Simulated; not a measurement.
**GeB4P: a trial structure relaxed**

Aim: relax a trial structure of GeB4P and see where it ends.

Program: an electronic-structure code. Level of theory: DFT PBE, scalar-relativistic, plane waves, PAW. These are calculated values, not measurements.

1 further run of the same task is left out (for a known fault of the program). Runs told in other sessions of the task aren't counted.

## (1) The system as given

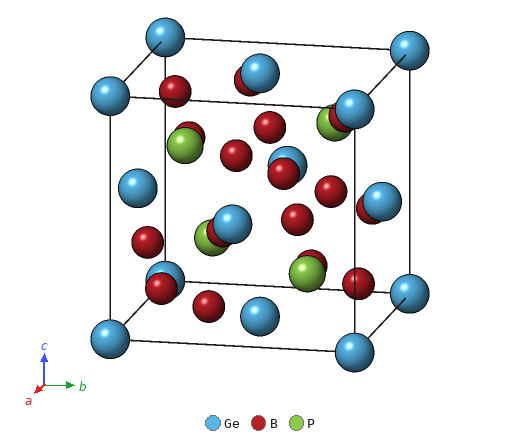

Start, viewed slightly off an axis; germanium blue, boron red, phosphorus green. Atoms on the faces are drawn again on the opposite ones. The cell drawn here is the conventional one.

Coordinates:

```
CELL_PARAMETERS angstrom
0.00000 3.35563 3.35563
3.35563 0.00000 3.35563
3.35563 3.35563 0.00000
ATOMIC_POSITIONS crystal
Ge 0.00000 0.00000 0.00000
B 0.87470 0.37510 0.37510
B 0.37510 0.37510 0.37510
B 0.37510 0.87470 0.37510
B 0.37510 0.37510 0.87470
P 0.75000 0.75000 0.75000
```

Recipe of the guess: species swapped into a database cell of YErAl4 (F-43m, No. 216), with Ge on the Y sites, P on the Er sites and B on the Al sites. Lengths come from tabulated atomic sizes and are only a guess.

## (2) A first look at the guess

input.yaml reads:

```yaml
crystal:
  lattice:
    - [0.0, 3.35562994, 3.35562994]
    - [3.35562994, 0.0, 3.35562994]
    - [3.35562994, 3.35562994, 0.0]
  atoms:
    - { symbol: Ge, position: [0.0, 0.0, 0.0] }
    - { symbol: B, position: [0.87469584, 0.37510139, 0.37510139] }
    - { symbol: B, position: [0.37510139, 0.37510139, 0.37510139] }
    - { symbol: B, position: [0.37510139, 0.87469584, 0.37510139] }
    - { symbol: B, position: [0.37510139, 0.37510139, 0.87469584] }
    - { symbol: P, position: [0.75, 0.75, 0.75] }
basis:
  ecutwfc: 420
kpoints:
  mp_grid: { grid: [4, 4, 4] }
hamiltonian:
  xc: pbe
scf:
  occupations: { method: gaussian, width: 0.1 }
  lower_state_search: "off"
output:
  forces: true
  stress: true
  eigenvalues: true
```

The run is started by

```console
> dft run input.yaml --threads 1 --pin off --max-ram 2560MiB --backend cpu --events-out ev --progress --plain --runs-dir out
```

The log of the run (excerpt; [...] marks lines left out):

```text
Warning: RAYON_NUM_THREADS=1 ignored (pool sized by the plan → 1); use --threads N
[...]
Pseudopotentials: kind: paw
Pseudopotential: Ge, paw, valence charge 14, recommended cutoff 420 eV (normal), Ge.paw
Pseudopotential: B, paw, valence charge 3, recommended cutoff 420 eV (normal), B.paw
Pseudopotential: P, paw, valence charge 5, recommended cutoff 420 eV (normal), P.paw
Functional definition: PBE
[...]
Crystal: 6 atoms, lattice volume = 75.570 Å³
Basis set: ecut = 420 eV, 1459 PW (Γ), exchange–correlation on 64×64×64 points (8 copies of the dense FFT grid, shifted against one another)
Bands: 22, of which v1, the nominal top of the filled ones, is band 16 counted from 1 (15 counted from 0)
Symmetry: 24 space group operations
[...]
SCF converged after 6 iterations
Free energy (F): -5663.073061 eV
[...]
E sigma→0 (E₀):  -5663.063747 eV
Entropy (-TS):   -0.018628 eV (-3.105 meV/atom)
Fermi energy:    8.337264 eV
[...]
--- Forces (eV/Å), atoms counted from 1 ---
  atom   1  Ge    -0.00000000    -0.00000000    -0.00000000
  atom   2  B     -0.02869965     0.02869965     0.02869965
  atom   3  B     -0.02869965    -0.02869965    -0.02869965
  atom   4  B      0.02869965    -0.02869965     0.02869965
  atom   5  B      0.02869965     0.02869965    -0.02869965
  atom   6  P      0.00000000     0.00000000     0.00000000
[...]
--- Stress (GPa, compression-positive) ---
      -21.428682       0.000000      -0.000000
       -0.000000     -21.428682       0.000000
       -0.000000       0.000000     -21.428682
  P = ⅓ Tr σ = -21.4287 GPa (-214.287 kbar)
--- Band table (eV; the first three rows and the last of 8) ---
[... band rows left out ...]
[...]
```

Wall time 1.8 s (1 thread of Arm Neoverse V1, shared host); peak memory 0.28 GiB.

From the probe: pressure -21.4 GPa, largest force 0.05 eV/Å, gap on this mesh none (metal). A cheap, loose relaxation comes first.

## (3) Rough relaxation on the coarse mesh

input.yaml, as its differences from that of step 2:

```diff
@@ -25 +25,6 @@
   eigenvalues: true
+relax:
+  adjacent_minimum: "off"
+  f_tol: 0.04
+  max_steps: 70
+  cell: { stress_tol: 0.4 }
```

The run is started by

```console
> dft run input.yaml --threads 1 --pin off --max-ram 2560MiB --backend cpu --events-out ev --progress --plain --runs-dir out
```

The log of the run:

```text
Warning: RAYON_NUM_THREADS=1 ignored (pool sized by the plan → 1); use --threads N
Engine: dft, aarch64-unknown-linux-gnu
[... 5 set-up lines as earlier in the session ...]
  parameter kappa = 0.804
  parameter beta = 0.06672455060314922
  exchange = pbe_x(kappa = kappa, mu = beta*pi^2/3)
  correlation = pbe_c(beta = beta)
Crystal: 6 atoms, lattice volume = 75.570 Å³
Basis set: ecut = 420 eV, 1459 PW (Γ), exchange–correlation on 64×64×64 points (8 copies of the dense FFT grid, shifted against one another)
Bands: 22, of which v1, the nominal top of the filled ones, is band 16 counted from 1 (15 counted from 0)
[... 1 set-up line as earlier in the session ...]
Space group: F-43m (ITA 216), of the structure as read, at distance tolerance 4.2e-5 Å
k-points: 8 of 64 (time reversal used)
Non-local potential: Ge, projectors of the file, l = 0: 2, l = 1: 2, l = 2: 3, l = 3: 1
Non-local potential: B, projectors of the file, l = 0: 2, l = 1: 2, l = 2: 1
Non-local potential: P, projectors of the file, l = 0: 2, l = 1: 2, l = 2: 2
PAW form: soft (Blöchl's): semilocal exchange-correlation on the pseudo side does not see the compensation charge
PAW one-centre angular grid: Ge, 590 points (default); XC on 64 Gauss nodes
PAW one-centre angular grid: B, 110 points (default); XC on 64 Gauss nodes
PAW one-centre angular grid: P, 110 points (default); XC on 64 Gauss nodes
Initial density: superposition of atomic densities (neutral atoms: chi_scale 0, normalization atom), corrected by the library's trained network
Initial wavefunctions: pseudopotential atomic-orbital guess
Functional: x = pbe(κ = 0.804, μ = 0.2195149727645171), c = pbe(β = 0.06672455060314922)
SCF iter   1: F=—  HF=-5663.074969 eV  |F-HF|=—  |Δ(HF+E_count)|=         —  Δρ=2.98e-3  dr2=7.90e-3  ethr=1.77e-3  ⟨swp⟩=5.6  Hψ=830  notcnv=0
preconditioner: auto → none  [insulator: Δε(μ)=0.096 eV  Ē_g=7.671 eV  σ=0.100 eV  W_gap=0.50  n_scr=14 (ndim 8)  ℏωp=19.6 eV  f_vac=0.000  D(μ)=3.47/eV (n_scr^D=26)  ε∞_Penn≈7.5]
SCF iter   2: F=—  HF=-5663.072977 eV  |F-HF|=—  |Δ(HF+E_count)|=   1.99e-3  Δρ=1.57e-3  dr2=7.89e-4  ethr=2.55e-5  ⟨swp⟩=2.2  Hψ=364  notcnv=0
SCF iter   3: F=—  HF=-5663.073027 eV  |F-HF|=—  |Δ(HF+E_count)|=   5.01e-5  Δρ=3.83e-4  dr2=7.71e-5  ethr=2.55e-6  ⟨swp⟩=2.0  Hψ=215  notcnv=0
SCF iter   4: F=—  HF=-5663.073058 eV  |F-HF|=—  |Δ(HF+E_count)|=   3.13e-5  Δρ=8.74e-5  dr2=2.56e-6  ethr=2.49e-7  ⟨swp⟩=2.0  Hψ=293  notcnv=0
SCF iter   5: F=—  HF=-5663.073061 eV  |F-HF|=—  |Δ(HF+E_count)|=   3.13e-6  Δρ=1.85e-5  dr2=2.37e-7  ethr=8.25e-9  ⟨swp⟩=2.0  Hψ=293  notcnv=0
SCF iter   6: F=-5663.073061 eV  HF=-5663.073061 eV  |F-HF|=1.51e-8  |Δ(HF+E_count)|=   4.77e-8  Δρ=4.92e-6  dr2=2.64e-8  ethr=3.23e-10  ⟨swp⟩=7.5  Hψ=798  notcnv=0
SCF 1 converged in 6 iterations: F = -5663.073061 eV  dr2 = 2.64e-8
relax step   1: F+E_penalty+E_count = -5663.07306122 eV  Δ(F+E_penalty+E_count) = +0.000e0 eV  max|allowed force component| = 2.870e-2 eV/Å  Δτ_max = 0.0000 Å  P = -21.429 GPa  Ω = 75.570 Å³  (6 SCF iters, dr2 threshold 1.00e-7 eV, accepted)
Crystal: 6 atoms, lattice volume = 65.048 Å³
Basis set: ecut = 420 eV, 1243 PW (Γ), exchange–correlation on 64×64×64 points (8 copies of the dense FFT grid, shifted against one another)
Initial density: handed on by an earlier stage of this run
Initial wavefunctions: those handed on with the density
iter 1 solved again at ethr=2.61e-4 eV; its pass at ethr=3.10e-3 eV (dr2=8.08e-2 eV) is discarded
SCF iter   1: F=—  HF=-5664.296555 eV  |F-HF|=—  |Δ(HF+E_count)|=         —  Δρ=6.84e-3  dr2=8.08e-2  ethr=2.61e-4  ⟨swp⟩=1.0  Hψ=1070  notcnv=0
preconditioner: auto → none  [insulator: Δε(μ)=0.223 eV  Ē_g=14.546 eV  σ=0.100 eV  W_gap=0.64  n_scr=14 (ndim 8)  ℏωp=25.6 eV  f_vac=0.000  D(μ)=1.96/eV (n_scr^D=14)  ε∞_Penn≈4.1]
SCF iter   2: F=—  HF=-5664.276384 eV  |F-HF|=—  |Δ(HF+E_count)|=   2.02e-2  Δρ=2.34e-3  dr2=7.94e-3  ethr=2.61e-4  ⟨swp⟩=2.1  Hψ=217  notcnv=0
SCF iter   3: F=—  HF=-5664.274373 eV  |F-HF|=—  |Δ(HF+E_count)|=   2.01e-3  Δρ=3.78e-4  dr2=8.66e-5  ethr=2.56e-5  ⟨swp⟩=2.2  Hψ=231  notcnv=0
SCF iter   4: F=—  HF=-5664.274364 eV  |F-HF|=—  |Δ(HF+E_count)|=   8.97e-6  Δρ=1.57e-4  dr2=9.73e-6  ethr=2.79e-7  ⟨swp⟩=2.0  Hψ=304  notcnv=0
iter 5 did not close the SCF: its close was put off for the readings that it lacked (scf_convergence_deferred on its scf_iter line)
SCF iter   5: F=-5664.274362 eV  HF=-5664.274362 eV  |F-HF|=9.55e-8  |Δ(HF+E_count)|=   2.28e-6  Δρ=3.60e-5  dr2=3.35e-7  ethr=3.14e-8  ⟨swp⟩=2.0  Hψ=303  notcnv=0
SCF iter   6: F=-5664.274362 eV  HF=-5664.274362 eV  |F-HF|=1.24e-8  |Δ(HF+E_count)|=   2.59e-7  Δρ=6.31e-6  dr2=2.76e-8  ethr=1.08e-9  ⟨swp⟩=2.9  Hψ=714  notcnv=0
SCF 2 converged in 6 iterations: F = -5664.274362 eV  dr2 = 2.76e-8
relax step   2: F+E_penalty+E_count = -5664.27436227 eV  Δ(F+E_penalty+E_count) = -1.201e0 eV  max|allowed force component| = 3.031e-2 eV/Å  Δτ_max = 0.0029 Å  P = -13.344 GPa  Ω = 65.048 Å³  energy of the carried Pulay correction = +6.957e-3 eV  (6 SCF iters, dr2 threshold 6.00e-7 eV, accepted)
Crystal: 6 atoms, lattice volume = 55.551 Å³
Basis set: ecut = 420 eV, 1067 PW (Γ), exchange–correlation on 64×64×64 points (8 copies of the dense FFT grid, shifted against one another)
iter 1 solved again at ethr=3.10e-4 eV; its pass at ethr=3.10e-3 eV (dr2=9.61e-2 eV) is discarded
SCF iter   1: F=—  HF=-5664.634145 eV  |F-HF|=—  |Δ(HF+E_count)|=         —  Δρ=9.02e-3  dr2=9.65e-2  ethr=3.10e-4  ⟨swp⟩=1.0  Hψ=1092  notcnv=0
preconditioner: auto → none  [insulator: Δε(μ)=0.181 eV  Ē_g=15.337 eV  σ=0.100 eV  W_gap=0.64  n_scr=14 (ndim 8)  ℏωp=27.7 eV  f_vac=0.000  D(μ)=2.19/eV (n_scr^D=14)  ε∞_Penn≈4.3]
SCF iter   2: F=—  HF=-5664.606532 eV  |F-HF|=—  |Δ(HF+E_count)|=   2.76e-2  Δρ=3.40e-3  dr2=9.74e-3  ethr=3.10e-4  ⟨swp⟩=2.0  Hψ=257  notcnv=0
SCF iter   3: F=—  HF=-5664.603790 eV  |F-HF|=—  |Δ(HF+E_count)|=   2.74e-3  Δρ=5.86e-4  dr2=2.22e-4  ethr=3.14e-5  ⟨swp⟩=2.8  Hψ=294  notcnv=0
SCF iter   4: F=—  HF=-5664.603722 eV  |F-HF|=—  |Δ(HF+E_count)|=   6.82e-5  Δρ=2.53e-4  dr2=1.47e-5  ethr=7.15e-7  ⟨swp⟩=2.0  Hψ=304  notcnv=0
iter 5 did not close the SCF: its close was put off for the readings that it lacked (scf_convergence_deferred on its scf_iter line)
SCF iter   5: F=-5664.603724 eV  HF=-5664.603724 eV  |F-HF|=6.24e-8  |Δ(HF+E_count)|=   2.38e-6  Δρ=3.13e-5  dr2=2.63e-7  ethr=4.73e-8  ⟨swp⟩=2.1  Hψ=298  notcnv=0
SCF iter   6: F=-5664.603724 eV  HF=-5664.603724 eV  |F-HF|=6.70e-8  |Δ(HF+E_count)|=   9.48e-8  Δρ=1.02e-5  dr2=5.83e-8  ethr=8.47e-10  ⟨swp⟩=2.2  Hψ=673  notcnv=0
SCF 3 converged in 6 iterations: F = -5664.603724 eV  dr2 = 5.83e-8
relax step   3: F+E_penalty+E_count = -5664.60372415 eV  Δ(F+E_penalty+E_count) = -3.294e-1 eV  max|allowed force component| = 7.898e-2 eV/Å  Δτ_max = 0.0078 Å  P = +5.000 GPa  Ω = 55.551 Å³  energy of the carried Pulay correction = +1.420e-2 eV  (6 SCF iters, dr2 threshold 6.00e-7 eV, accepted)
[... from here on, the SCF cycles and remarks between the steps are left out ...]
relax step   4: F+E_penalty+E_count = -5664.63782063 eV  Δ(F+E_penalty+E_count) = -3.410e-2 eV  max|allowed force component| = 8.729e-2 eV/Å  Δτ_max = 0.0140 Å  P = -0.797 GPa  Ω = 57.787 Å³  energy of the carried Pulay correction = +1.240e-2 eV  (6 SCF iters, dr2 threshold 6.00e-7 eV, accepted)
relax step   5: F+E_penalty+E_count = -5664.66117765 eV  Δ(F+E_penalty+E_count) = -2.336e-2 eV  max|allowed force component| = 1.053e-1 eV/Å  Δτ_max = 0.0370 Å  P = -0.318 GPa  Ω = 57.749 Å³  energy of the carried Pulay correction = +1.243e-2 eV  (5 SCF iters, dr2 threshold 6.00e-7 eV, accepted)
relax step   6: F+E_penalty+E_count = -5664.71458893 eV  Δ(F+E_penalty+E_count) = -5.341e-2 eV  max|allowed force component| = 1.565e-1 eV/Å  Δτ_max = 0.1950 Å  P = +8.733 GPa  Ω = 57.436 Å³  energy of the carried Pulay correction = +1.268e-2 eV  (7 SCF iters, dr2 threshold 6.00e-7 eV, accepted)
relax step   7: F+E_penalty+E_count = -5664.73046760 eV  Δ(F+E_penalty+E_count) = -1.588e-2 eV  max|allowed force component| = 9.830e-2 eV/Å  Δτ_max = 0.0782 Å  P = +0.797 GPa  Ω = 58.871 Å³  energy of the carried Pulay correction = +1.155e-2 eV  (6 SCF iters, dr2 threshold 6.00e-7 eV, accepted)
relax step   8: F+E_penalty+E_count = -5664.81130483 eV  Δ(F+E_penalty+E_count) = -8.084e-2 eV  max|allowed force component| = 1.284e-1 eV/Å  Δτ_max = 0.0851 Å  P = +0.739 GPa  Ω = 60.958 Å³  energy of the carried Pulay correction = +9.953e-3 eV  (6 SCF iters, dr2 threshold 6.00e-7 eV, accepted)
relax step   9: F+E_penalty+E_count = -5663.38758398 eV  Δ(F+E_penalty+E_count) = +1.424e0 eV  max|allowed force component| = 3.637e0 eV/Å  Δτ_max = 0.1950 Å  P = +17.656 GPa  Ω = 65.788 Å³  energy of the carried Pulay correction = +6.434e-3 eV  (7 SCF iters, dr2 threshold 6.00e-7 eV, rejected (line search))
relax step  10: F+E_penalty+E_count = -5664.82231112 eV  Δ(F+E_penalty+E_count) = -1.101e-2 eV  max|allowed force component| = 1.427e-1 eV/Å  Δτ_max = 0.0113 Å  P = -0.133 GPa  Ω = 61.837 Å³  energy of the carried Pulay correction = +9.293e-3 eV  (8 SCF iters, accepted)
relax step  11: F+E_penalty+E_count = -5664.81790745 eV  Δ(F+E_penalty+E_count) = +4.404e-3 eV  max|allowed force component| = 1.515e-1 eV/Å  Δτ_max = 0.0449 Å  P = -0.949 GPa  Ω = 64.475 Å³  energy of the carried Pulay correction = +7.366e-3 eV  (6 SCF iters, dr2 threshold 6.00e-7 eV, rejected (line search))
relax step  12: F+E_penalty+E_count = -5664.83376489 eV  Δ(F+E_penalty+E_count) = -1.145e-2 eV  max|allowed force component| = 1.120e-2 eV/Å  Δτ_max = 0.0242 Å  P = -0.263 GPa  Ω = 63.013 Å³  energy of the carried Pulay correction = +8.425e-3 eV  (6 SCF iters, accepted)
Basis set: ecut = 420 eV, 1243 PW (Γ), exchange–correlation on 60×60×60 points (8 copies of the dense FFT grid, shifted against one another)
Initial wavefunctions: pseudopotential atomic-orbital guess (no wavefunctions were taken with the density)
iter 1 solved again at ethr=5.29e-8 eV; its pass at ethr=3.10e-3 eV (dr2=1.64e-5 eV) is discarded
SCF iter   1: F=—  HF=-5664.827620 eV  |F-HF|=—  |Δ(HF+E_count)|=         —  Δρ=2.43e-4  dr2=4.34e-6  ethr=5.29e-8  ⟨swp⟩=3.0  Hψ=1272  notcnv=0
preconditioner: auto → none  [insulator: Δε(μ)=0.117 eV  Ē_g=14.837 eV  σ=0.100 eV  W_gap=0.56  n_scr=14 (ndim 8)  ℏωp=26.0 eV  f_vac=0.000  D(μ)=2.80/eV (n_scr^D=26)  ε∞_Penn≈4.1]
SCF iter   2: F=—  HF=-5664.827619 eV  |F-HF|=—  |Δ(HF+E_count)|=   1.51e-6  Δρ=1.35e-4  dr2=1.93e-6  ethr=1.40e-8  ⟨swp⟩=2.0  Hψ=298  notcnv=0
SCF iter   3: F=—  HF=-5664.827626 eV  |F-HF|=—  |Δ(HF+E_count)|=   6.68e-6  Δρ=3.33e-5  dr2=1.30e-7  ethr=6.21e-9  ⟨swp⟩=2.6  Hψ=305  notcnv=0
SCF iter   4: F=—  HF=-5664.827626 eV  |F-HF|=—  |Δ(HF+E_count)|=   4.26e-7  Δρ=4.47e-6  dr2=7.57e-9  ethr=4.20e-10  ⟨swp⟩=2.0  Hψ=305  notcnv=0
iter 5 did not close the SCF: its close was put off for the readings that it lacked (scf_convergence_deferred on its scf_iter line)
SCF iter   5: F=-5664.827626 eV  HF=-5664.827626 eV  |F-HF|=5.11e-10  |Δ(HF+E_count)|=   2.19e-9  Δρ=8.88e-7  dr2=7.43e-10  ethr=2.44e-11  ⟨swp⟩=3.0  Hψ=318  notcnv=0
SCF iter   6: F=-5664.827626 eV  HF=-5664.827626 eV  |F-HF|=3.64e-12  |Δ(HF+E_count)|=  1.76e-10  Δρ=1.46e-7  dr2=1.17e-11  ethr=2.40e-12  ⟨swp⟩=2.0  Hψ=502  notcnv=0
SCF 13 converged in 6 iterations: F = -5664.827626 eV  dr2 = 1.17e-11
relax step  13: F+E_penalty+E_count = -5664.82762607 eV  Δ(F+E_penalty+E_count) = +6.139e-3 eV  max|allowed force component| = 9.059e-3 eV/Å  Δτ_max = 0.0000 Å  P = -0.327 GPa  Ω = 63.013 Å³  stress off target by 3.27e-1 GPa  SCF on the basis re-selected at this cell (its energy is not comparable with the rows above)  (6 SCF iters)
basis re-selected at this cell: Δ(F+E_penalty+E_count) = +6.139e-3 eV, ΔP = -0.064 GPa vs the last step (what re-selecting the basis moved, of the pressure what is left beyond the Pulay correction that the steps carried, after the strain that the cell walked since its last selection, with what the two solves' SCF thresholds leave and, on support functions, any second-order correction that the steps lacked; it is no measure of the basis error at this ecutwfc). The dense FFT grid was sized anew with the basis: this SCF ran on 30×30×30 points, the steps before it on 32×32×32, so part of this shift can come from that change (see relax.cell in the input reference). This SCF's stress stands 3.27e-1 GPa from its target on what of the cell is left free (relax.cell.stress_tol is 4.00e-1 GPa) and its largest allowed force component is 9.06e-3 eV/Å (relax.f_tol is 4.00e-2 eV/Å): within both
SCF converged after 6 iterations
Free energy (F): -5664.827626 eV
Harris-Foulkes:  -5664.827626 eV  (|F-HF|=3.64e-12)
Internal energy: -5664.813627 eV  (E = F + TS)
E sigma→0 (E₀):  -5664.820626 eV
Entropy (-TS):   -0.013999 eV (-2.333 meV/atom)
Fermi energy:    10.796473 eV
--- Per-component energies (eV) ---
  E_band       = -47.395251
  E_kinetic    = 360.423634
  E_local      = -2541.864983  (includes V_loc(G=0)·N_el)
  E_nonlocal   = 496.813911
  E_hartree    = 1115.419350
  E_xc         = -261.353354
  E_vxc        = -272.536796  (∫ρ·V_xc dr)
  E_paw        = -2897.753434  (= ΣΔE_a)
  E_vpaw       = -321.070110  (= ΣTr[D̂ρ^β])
  E_aug_tail   = 0.000356  (compensation charges beyond the density's cutoff)
  E_ewald      = -1936.499108
  E_smearing   = -0.013999  (= −TS)
  E_closure    = 0.000000  (closes the sum)
  Σ components = -5664.827626   (vs F -5664.827626, Δ=0.00e0)
--- Forces (eV/Å), atoms counted from 1 ---
  atom   1  Ge    -0.00000000    -0.00000000    -0.00000000
  atom   2  B     -0.00905889     0.00905889     0.00905889
  atom   3  B     -0.00905889    -0.00905889    -0.00905889
  atom   4  B      0.00905889    -0.00905889     0.00905889
  atom   5  B      0.00905889     0.00905889    -0.00905889
  atom   6  P      0.00000000     0.00000000     0.00000000
  max |Σ_I F_I| component: 3.96e-16 eV/Å
--- Stress (GPa, compression-positive) ---
       -0.327152      -0.000000      -0.000000
       -0.000000      -0.327152      -0.000000
       -0.000000      -0.000000      -0.327152
  P = ⅓ Tr σ = -0.3272 GPa (-3.272 kbar)
--- Band table (eV; the first three rows and the last of 8) ---
  k-point 0: bands = ["-14.1455", "-14.1455", "-14.1455", "-14.1356", "-14.1356", "-5.1058", "0.5103", "4.5678", "4.5678", "4.5678", "5.9954", "7.1590", "7.1590", "7.1590", "7.7544", "8.9455", "8.9455", "9.6281", "9.6281", "9.6281", "17.2919", "17.2919"]
  k-point 1: bands = ["-14.1456", "-14.1444", "-14.1444", "-14.1353", "-14.1353", "-4.5499", "-0.5135", "3.1040", "4.3168", "4.3168", "5.1518", "6.5203", "6.5203", "7.5202", "8.9324", "8.9324", "10.9208", "12.0481", "12.4278", "12.4278", "15.0093", "15.6828"]
  k-point 2: bands = ["-14.1458", "-14.1434", "-14.1434", "-14.1348", "-14.1348", "-3.3674", "-2.2489", "2.4589", "4.2343", "4.2343", "4.6133", "5.6417", "5.6417", "9.7050", "10.4738", "11.2891", "11.2891", "12.5899", "12.5899", "14.1015", "14.6630", "14.6630"]
  k-point 7: bands = ["-14.1450", "-14.1445", "-14.1405", "-14.1361", "-14.1344", "-2.7953", "-1.1950", "-0.5035", "1.3810", "5.1930", "5.2270", "7.0358", "7.6983", "10.3499", "11.0788", "11.2352", "11.2395", "12.9858", "13.0951", "14.3320", "14.3847", "15.5513"]
--- Relaxed structure (12 steps of the walk, 10 accepted, 1 SCFs on fresh bases) ---
  F+E_penalty+E_count = -5664.82762607 eV   max|allowed force component| = 9.059e-3 eV/Å   (the final SCF, on the basis selected at the relaxed cell)
  cell:  # Å, volume = 63.0132 Å³
    - [2.1154701506962672e-32, 3.1584010122619683, 3.1584010122619683]
    - [3.1584010122619683, 6.814710507448301e-35, 3.1584010122619683]
    - [3.1584010122619683, 3.1584010122619683, 8.602894482399816e-33]
  atoms:
    - { symbol: Ge, position: [-3.819751718022143e-17, -3.8423686791981356e-17, -3.712051902898359e-17] }
    - { symbol: B, position: [0.951854174429623, 0.3493819418567923, 0.3493819418567923] }
    - { symbol: B, position: [0.3493819418567923, 0.3493819418567923, 0.3493819418567923] }
    - { symbol: B, position: [0.3493819418567923, 0.951854174429623, 0.3493819418567923] }
    - { symbol: B, position: [0.3493819418567923, 0.3493819418567923, 0.951854174429623] }
    - { symbol: P, position: [0.75, 0.75, 0.75] }
```

It took 28 s on 1 thread of Arm Neoverse V1, shared host; peak memory 0.32 GiB.

Relaxation path:

```csv
step,energy from step 1 (eV/cell),largest force component (eV/Å),pressure (GPa),volume (Å³)
1,0.0000,0.0287,-21.43,75.57
2,-1.2013,0.0303,-13.34,65.05
3,-1.5307,0.0790,5.00,55.55
4,-1.5648,0.0873,-0.80,57.79
5,-1.5881,0.1053,-0.32,57.75
6,-1.6415,0.1565,8.73,57.44
7,-1.6574,0.0983,0.80,58.87
8,-1.7382,0.1284,0.74,60.96
9,-0.3145,3.6366,17.66,65.79
10,-1.7492,0.1427,-0.13,61.84
11,-1.7448,0.1515,-0.95,64.48
12,-1.7607,0.0112,-0.26,63.01
13,-1.7546,0.0091,-0.33,63.01
```

Step 1 is the start. Step 13 repeats the geometry before it on a plane-wave basis chosen anew for that cell, so its energy need not be comparable with the rows above. Steps 9, 11 were tried and not accepted.

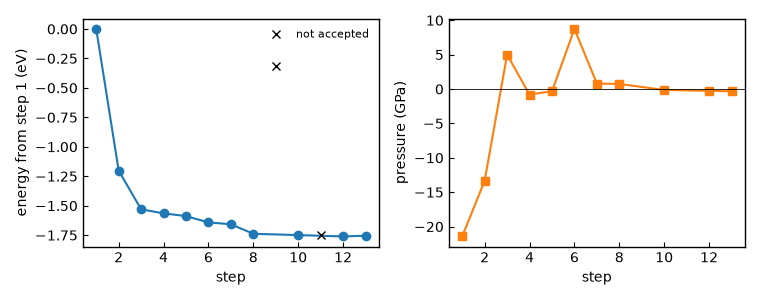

Energy and pressure along the relaxation.

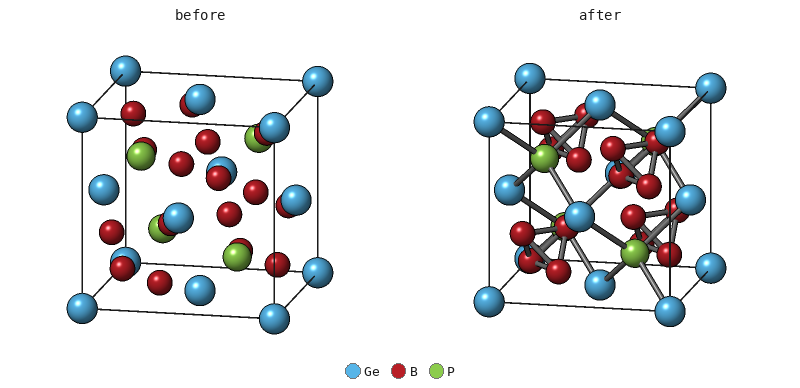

The structure before (left) and after (right) the relaxation, drawn at the same scale.

Lengths and angles in the start's conventional setting:

|  | before | after | change |
| --- | --- | --- | --- |
| a (Å) | 6.711 | 6.317 | -5.9 % |
| b (Å) | 6.711 | 6.317 | -5.9 % |
| c (Å) | 6.711 | 6.317 | -5.9 % |
| volume (Å³/atom) | 12.60 | 10.50 | -16.6 % |
| shortest distance (Å) | 2.371 | 1.776 | -25.1 % |
| space group (0.01 Å) | F-43m | F-43m | same |

The run keeps the 24 symmetry operations of the start, so it could not have lowered the symmetry.

(Continued in part 2 of 2.)
